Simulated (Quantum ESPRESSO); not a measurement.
# GdIn3: which magnetic order is lowest, part 2 of 2

Wanted: the moments of GdIn3 and the energy of each order that was tried.

Quantum ESPRESSO 7.5; PBE with U = 6 eV on Gd f (atomic projectors); plane waves with SSSP 1.3 efficiency PBE potentials, no spin-orbit coupling.

So far, absolute magnetization (μB): step 2 (start 1: ferro +) 7.32.

## (3) Run 2, typed as antiferro q=(0,1/2,1/2) +−

This order needs a doubled cell of 8 atoms. The wavevector q is in fractions of the reciprocal vectors of the crystal's primitive cell, as the cells of these inputs are built from it; moments change sign between cells as cos(2π q·R).

pw.in

```
&CONTROL
  calculation = 'scf'
  prefix = 'pwscf'
  outdir = './tmp'
  pseudo_dir = './pseudo'
  disk_io = 'nowf'
/
&SYSTEM
  ibrav = 0
  celldm(1) = 8
  nat = 8
  ntyp = 3
  ecutwfc = 50
  ecutrho = 400
  nbnd = 71
  occupations = 'smearing'
  smearing = 'fd'
  degauss = 0.00367493
  nspin = 2
  starting_magnetization(1) = 0.3889
  starting_magnetization(2) = -0.3889
  starting_magnetization(3) = 0
/
&ELECTRONS
  conv_thr = 1.6d-08
  electron_maxstep = 150
  mixing_beta = 0.3
/
ATOMIC_SPECIES
Gd1   157.2500 Gd.paw.z_18.atompaw.wentzcovitch.v1.2.upf
Gd2   157.2500 Gd.paw.z_18.atompaw.wentzcovitch.v1.2.upf
In    114.8180 In.pbe-dn-rrkjus_psl.0.2.2.UPF
CELL_PARAMETERS alat
   1.0958853136559    0.0000000000000    0.0000000000000
   0.0000000000000    2.1917706273118    0.0000000000000
   0.0000000000000    1.0958853136559    1.0958853136559
ATOMIC_POSITIONS crystal
Gd1     0.0000000000    0.0000000000    0.0000000000
Gd2     0.0000000000    0.5000000000    0.0000000000
In      0.5000000000    0.7500000000    0.5000000000
In      0.5000000000    0.2500000000    0.5000000000
In      0.0000000000    0.0000000000    0.5000000000
In      0.0000000000    0.5000000000    0.5000000000
In      0.5000000000    0.2500000000    0.0000000000
In      0.5000000000    0.7500000000    0.0000000000
K_POINTS automatic
8 4 8 0 0 0
HUBBARD {atomic}
U Gd1-4f 6.0000
U Gd2-4f 6.0000
```

Run with:

```sh
$ OMP_NUM_THREADS=1 mpirun -n 8 pw.x -nk 8 -in pw.in > pw.out
```

Log:

```text
[banner, memory and clock lines left out]
Program PWSCF v.7.5 starts

     file Gd.paw.z_18.atompaw.wentzcovitch.v1.2.upf: wavefunction(s)  6S 0P 5D 0D 4F 0F renormalized
     file Gd.paw.z_18.atompaw.wentzcovitch.v1.2.upf: wavefunction(s)  6S 0P 5D 0D 4F 0F renormalized
     file In.pbe-dn-rrkjus_psl.0.2.2.UPF: wavefunction(s)  5S renormalized
     Message from routine setup:
     using ibrav=0 with symmetry is DISCOURAGED, use correct ibrav instead

     bravais-lattice index     =            0
     lattice parameter (alat)  =       8.0000  a.u.
     unit-cell volume          =    1347.7064 (a.u.)^3
     number of atoms/cell      =            8
     number of atomic types    =            3
     number of electrons       =       114.00
     number of Kohn-Sham states=           71
     kinetic-energy cutoff     =      50.0000  Ry
     charge density cutoff     =     400.0000  Ry
     scf convergence threshold =      1.6E-08
     mixing beta               =       0.3000
     number of iterations used =            8  plain     mixing
     Exchange-correlation= PBE
                           (   1   4   3   4   0   0   0)
     Hubbard projectors: atomic
     Hubbard parameters of DFT+U (Dudarev formulation) in eV:
     U(Gd1-4f) =  6.0000
     U(Gd2-4f) =  6.0000

     Internal variables: lda_plus_u =T, lda_plus_u_kind = 0

     Internal variables: orbital_resolved =F, hub_pot_fix =F, apply_U = F

     celldm(1)=   8.000000  celldm(2)=   0.000000  celldm(3)=   0.000000
     celldm(4)=   0.000000  celldm(5)=   0.000000  celldm(6)=   0.000000

     crystal axes: (cart. coord. in units of alat)
               a(1) = (   1.095885   0.000000   0.000000 )
               a(2) = (   0.000000   2.191771   0.000000 )
               a(3) = (   0.000000   1.095885   1.095885 )

     reciprocal axes: (cart. coord. in units 2 pi/alat)
               b(1) = (  0.912504  0.000000  0.000000 )
               b(2) = (  0.000000  0.456252 -0.456252 )
               b(3) = (  0.000000  0.000000  0.912504 )

     PseudoPot. # 1 for Gd read from file:
     Gd.paw.z_18.atompaw.wentzcovitch.v1.2.upf
     Pseudo is Projector augmented-wave + core cor, Zval = 18.0

     PseudoPot. # 2 for Gd read from file:
     Gd.paw.z_18.atompaw.wentzcovitch.v1.2.upf
     Pseudo is Projector augmented-wave + core cor, Zval = 18.0

     PseudoPot. # 3 for In read from file:
     In.pbe-dn-rrkjus_psl.0.2.2.UPF
     Pseudo is Ultrasoft + core correction, Zval = 13.0

     atomic species   valence    mass     pseudopotential
     Gd1              18.00   157.25000     Gd( 1.00)
     Gd2              18.00   157.25000     Gd( 1.00)
     In               13.00   114.81800     In( 1.00)

     Starting magnetic structure
     atomic species   magnetization
     Gd1             0.389
     Gd2            -0.389
     In              0.000

     16 Sym. Ops., with inversion, found

   Cartesian axes

     site n.     atom                  positions (alat units)
         1        Gd1    tau(   1) = (   0.0000000   0.0000000   0.0000000  )
         2        Gd2    tau(   2) = (   0.0000000   1.0958853   0.0000000  )
         3        In     tau(   3) = (   0.5479427   2.1917706   0.5479427  )
         4        In     tau(   4) = (   0.5479427   1.0958853   0.5479427  )
         5        In     tau(   5) = (   0.0000000   0.5479427   0.5479427  )
         6        In     tau(   6) = (   0.0000000   1.6438280   0.5479427  )
         7        In     tau(   7) = (   0.5479427   0.5479427   0.0000000  )
         8        In     tau(   8) = (   0.5479427   1.6438280   0.0000000  )

     number of k points=    45  Fermi-Dirac smearing, width (Ry)=  0.0037
                       cart. coord. in units 2pi/alat
        k(    1) = (   0.0000000   0.0000000   0.0000000), wk =   0.0039062
        k(    2) = (   0.0000000   0.0000000   0.1140630), wk =   0.0156250
        k(    3) = (   0.0000000   0.0000000   0.2281261), wk =   0.0156250
        k(    4) = (   0.0000000   0.0000000   0.3421891), wk =   0.0156250
        k(    5) = (   0.0000000   0.0000000  -0.4562521), wk =   0.0039062
        [... 40 further k-points ...]

     Dense  grid:   182175 G-vectors     FFT dimensions: (  60, 120,  80)

     Smooth grid:    64423 G-vectors     FFT dimensions: (  40,  80,  60)

     Generating pointlists ...
     new r_m :   0.3196 (alat units)  2.5572 (a.u.) for type    1
     new r_m :   0.3196 (alat units)  2.5572 (a.u.) for type    2
     new r_m :   0.3196 (alat units)  2.5572 (a.u.) for type    3

     Initial potential from superposition of free atoms

     starting charge     113.9674, renormalised to     114.0000

     STARTING HUBBARD OCCUPATIONS:

     =================== HUBBARD OCCUPATIONS ===================
     ------------------------ ATOM    1 ------------------------
     Tr[ns(  1)] (up, down, total) =   7.00000  0.00000  7.00000
     Atomic magnetic moment for atom   1 =   7.00000
     [... lines left out ...]
     ------------------------ ATOM    2 ------------------------
     Tr[ns(  2)] (up, down, total) =   0.00000  7.00000  7.00000
     Atomic magnetic moment for atom   2 =  -7.00000
     [... lines left out ...]
     Number of occupied Hubbard levels =   14.0000

     Atomic wfc used for Hubbard projectors are NOT orthogonalized

     Starting wfcs are  118 randomized atomic wfcs
     Checking if some PAW data can be deallocated...

     Self-consistent Calculation

     iteration #  1     ecut=    50.00 Ry     beta= 0.30
     Davidson diagonalization with overlap
     ethr =  1.00E-02,  avg # of iterations =  2.0

     =================== HUBBARD OCCUPATIONS ===================
     ------------------------ ATOM    1 ------------------------
     Tr[ns(  1)] (up, down, total) =   7.00964  0.03377  7.04341
     Atomic magnetic moment for atom   1 =   6.97587
     [... lines left out ...]
     ------------------------ ATOM    2 ------------------------
     Tr[ns(  2)] (up, down, total) =   0.02912  7.00937  7.03849
     Atomic magnetic moment for atom   2 =  -6.98026
     [... lines left out ...]
     Number of occupied Hubbard levels =   14.0819

     Threshold (ethr) on eigenvalues was too large:
     Diagonalizing with lowered threshold

     Davidson diagonalization with overlap
     ethr =  5.37E-04,  avg # of iterations =  4.0

     total energy              =   -2237.02060398 Ry
     estimated scf accuracy    <       0.62922420 Ry

     total magnetization       =     0.01 Bohr mag/cell
     absolute magnetization    =    15.98 Bohr mag/cell

     iteration #  2     ecut=    50.00 Ry     beta= 0.30
     Davidson diagonalization with overlap
     ethr =  5.52E-04,  avg # of iterations =  2.1

     total energy              =   -2237.23067477 Ry
     estimated scf accuracy    <       0.26871805 Ry

     total magnetization       =    -0.01 Bohr mag/cell
     absolute magnetization    =    15.64 Bohr mag/cell

     [... further iterations left out ...]

     iteration # 11     ecut=    50.00 Ry     beta= 0.30
     Davidson diagonalization with overlap
     ethr =  3.73E-10,  avg # of iterations =  5.3

     total energy              =   -2237.29428312 Ry
     estimated scf accuracy    <       0.00000043 Ry

     total magnetization       =     0.00 Bohr mag/cell
     absolute magnetization    =    14.97 Bohr mag/cell

     iteration # 12     ecut=    50.00 Ry     beta= 0.30
     Davidson diagonalization with overlap
     ethr =  3.73E-10,  avg # of iterations =  5.6

     Magnetic moment per site  (integrated on atomic sphere of radius R)
     atom   1 (R=0.320)  charge= 16.0552  magn=  7.1999
     atom   2 (R=0.320)  charge= 16.0552  magn= -7.1999
     atom   3 (R=0.320)  charge= 11.8638  magn=  0.0000
     atom   4 (R=0.320)  charge= 11.8638  magn=  0.0000
     atom   5 (R=0.320)  charge= 11.8631  magn= -0.0000
     atom   6 (R=0.320)  charge= 11.8631  magn= -0.0000
     atom   7 (R=0.320)  charge= 11.8638  magn=  0.0000
     atom   8 (R=0.320)  charge= 11.8638  magn=  0.0000

     End of self-consistent calculation

     =================== HUBBARD OCCUPATIONS ===================
     ------------------------ ATOM    1 ------------------------
     Tr[ns(  1)] (up, down, total) =   7.01053  0.01845  7.02897
     Atomic magnetic moment for atom   1 =   6.99208
     [... lines left out ...]
     ------------------------ ATOM    2 ------------------------
     Tr[ns(  2)] (up, down, total) =   0.01844  7.01053  7.02897
     Atomic magnetic moment for atom   2 =  -6.99208
     [... lines left out ...]
     Number of occupied Hubbard levels =   14.0579

     [... lines left out ...]
     the Fermi energy is    12.2444 ev

!    total energy              =   -2237.29428368 Ry
     estimated scf accuracy    <       0.00000001 Ry
     smearing contrib. (-TS)   =      -0.00154004 Ry
     internal energy E=F+TS    =   -2237.29274363 Ry

     The total energy is F=E-TS. E is the sum of the following terms:
     one-electron contribution =    -427.25037488 Ry
     hartree contribution      =     313.63402091 Ry
     xc contribution           =    -333.35610208 Ry
     ewald contribution        =    -859.19831706 Ry
     Hubbard energy            =       0.00346099 Ry
     one-center paw contrib.   =    -931.12543153 Ry

     total magnetization       =     0.00 Bohr mag/cell
     absolute magnetization    =    14.96 Bohr mag/cell

     convergence has been achieved in  12 iterations
```

Elapsed: 16 min, on 8 MPI ranks of Intel Xeon at 2.50GHz (Skylake/Cascade Lake), shared host; peak memory 4.2 GiB.

Spin moment in the atom's sphere by atom:

```tsv
atom	spin moment in the atom's sphere (μB)
Gd1	7.20
Gd2	-7.20
In3	0.00
In4	0.00
In5	0.00
In6	0.00
In7	0.00
In8	0.00
```

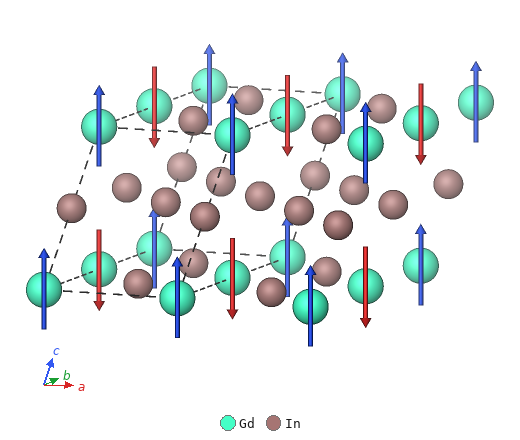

Spin moment in the atom's sphere as arrows, the longest 7.20 μB. Up and down stand for the sign. Arrows give size and sign along the axis of quantisation, drawn up and down the page. The two directions have two colours. 2×1×1 cells are drawn. Some periodic images of atoms are drawn too.

This step gave:

| Item | Value |
| --- | --- |
| smearing term TS | 0.02095 eV |
| magnetization | 0 μB |
| absolute magnetization | 14.96 μB |
| final state | antiferromagnetic |

## (4) Start 3: no spin polarisation

pw.in

```
&CONTROL
  calculation = 'scf'
  prefix = 'pwscf'
  outdir = './tmp'
  pseudo_dir = './pseudo'
  disk_io = 'nowf'
/
&SYSTEM
  ibrav = 0
  celldm(1) = 8
  nat = 4
  ntyp = 2
  ecutwfc = 50
  ecutrho = 400
  nbnd = 38
  occupations = 'smearing'
  smearing = 'fd'
  degauss = 0.00367493
/
&ELECTRONS
  conv_thr = 8d-09
  electron_maxstep = 150
  mixing_beta = 0.3
/
ATOMIC_SPECIES
Gd    157.2500 Gd.paw.z_18.atompaw.wentzcovitch.v1.2.upf
In    114.8180 In.pbe-dn-rrkjus_psl.0.2.2.UPF
CELL_PARAMETERS alat
   1.0958853136559    0.0000000000000    0.0000000000000
   0.0000000000000    1.0958853136559    0.0000000000000
   0.0000000000000    0.0000000000000    1.0958853136559
ATOMIC_POSITIONS crystal
Gd      0.0000000000    0.0000000000    0.0000000000
In      0.5000000000    0.0000000000    0.5000000000
In      0.0000000000    0.5000000000    0.5000000000
In      0.5000000000    0.5000000000    0.0000000000
K_POINTS automatic
8 8 8 0 0 0
HUBBARD {atomic}
U Gd-4f 6.0000
```

Log:

```text
     [... lines left out ...]
Program PWSCF v.7.5 starts
     [... lines left out ...]
     number of atoms/cell      =            4
     [... lines left out ...]
     number of electrons       =        57.00
     number of Kohn-Sham states=           38
     kinetic-energy cutoff     =      50.0000  Ry
     charge density cutoff     =     400.0000  Ry
     scf convergence threshold =      8.0E-09
     [... lines left out ...]
     48 Sym. Ops., with inversion, found
     [... lines left out ...]
     number of k points=    35  Fermi-Dirac smearing, width (Ry)=  0.0037
     [... lines left out ...]
     iteration # 63     ecut=    50.00 Ry     beta= 0.30
     [... lines left out ...]
     Tr[ns(  1)] =   7.32240
     [... lines left out ...]
     the Fermi energy is    12.1383 ev
!    total energy              =   -1117.84055468 Ry
     estimated scf accuracy    <          2.9E-09 Ry
     smearing contrib. (-TS)   =      -0.01036065 Ry
     [... lines left out ...]
     convergence has been achieved in  63 iterations
```

Wall time 6.3 min (8 MPI ranks); peak memory 1.9 GiB; 44 min of CPU time.

Read from the output:

- smearing term TS: 0.1410 eV
- final state: non-magnetic (no spin polarisation)

## (5) Ranking

An order is kept where moments of 0.15 μB or more survive with the typed signs; meshes match where a doubled cell samples the same k points as the first cell.

Orders:

```tsv
start	final state	typed order kept	energy over the lowest (meV a seeded atom)	largest site moment (μB)	net moment (μB a cell of the first run)	mesh matched	CPU time (s)
ferro +	ferromagnetic	yes	19.82	7.137	7.165	yes	1376
antiferro q=(0,1/2,1/2) +-	antiferromagnetic	yes	0	7.2	0	yes	6585
no spin polarisation	non-magnetic	-	10974	0	0	yes	2646
```

## (6) Occupations of the corrected shells in the lowest state

Occupations of the Hubbard shells:

```tsv
block	type	shell	spin	electrons	occupation numbers
1	Gd1	4f	up	7.011	1.001 1.001 1.001 1.002 1.002 1.002 1.002
1	Gd1	4f	down	0.0184	0.002 0.002 0.002 0.002 0.003 0.003 0.003
2	Gd2	4f	up	0.0184	0.002 0.002 0.002 0.002 0.003 0.003 0.003
2	Gd2	4f	down	7.011	1.001 1.001 1.001 1.002 1.002 1.002 1.002
```

## (7) Results

```
lowest state found                       : antiferromagnetic (from antiferro q=(0,1/2,1/2) +-)
largest site moment                      : 7.20 μB
next state with moments                  : ferromagnetic, 19.8 meV a seeded atom higher
state without moments (under the same U) : 10974 meV a seeded atom higher
```

What this shows: Under a U the spinless run pays the Hubbard penalty of a partly filled shell, so its energy overstates what forming the moments gains. This is the lowest of 3 collinear or spinless starts, no proof of the ground state. The 4f shell is half filled, so the spin-only picture is fair.

[Logs and program files are shortened in this print: banners, set-up blocks, solver, clock and traceback lines can be left out without a mark of their own.]

[Logs are printed without paths, hosts, clocks, repeated set-up lines and the standing remarks that a program may print on its own settings, such as how far it seeks lower states.]

[Hosts, paths, dates, database ids (printed as entryN), source tags and the programs' standing remarks are cut or masked in the printed files.]

[Where a cell is said to come from a database of computed structures, the database is the Materials Project.]
